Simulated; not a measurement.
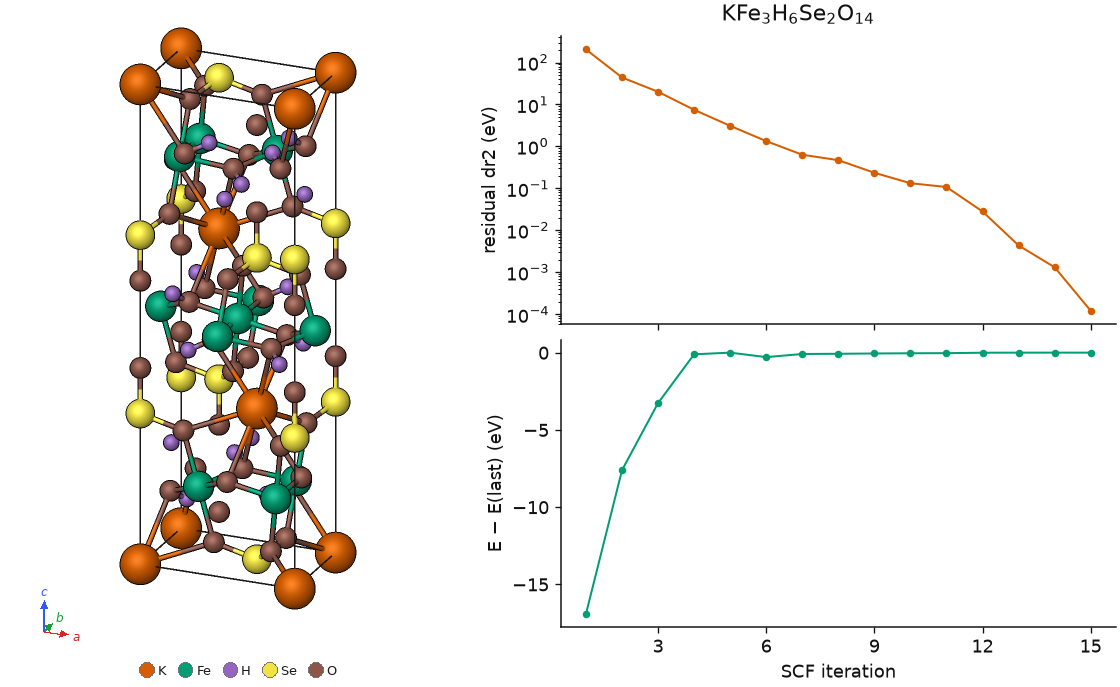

Beside the plot: the structure in its conventional cell.

Convergence history. SCF iterations of a calculation: density residual dr2, Harris–Foulkes energy less its last value. KFe3H6Se2O14 (R-3m, 26 atoms in the cell); the program, DFT, r2SCAN, plane-wave PAW, default files, scalar-relativistic; cutoff 500 eV, 6×6×6 k-mesh, Fermi–Dirac smearing of 0.05 eV, collinear spins. dr2 is the charge part; the magnetisation has a residual of its own.

It did not finish: the time limit cut it off after 15 iterations. The residual is still falling at the last step (down to 1.2 × 10⁻⁴). The residual starts near 200 and ends near 10⁻⁴ eV.

Time and hardware: the run behind this was stopped at its time limit after 7.4 min of wall time on 2 threads of Arm Neoverse V2. Shared host; development build.
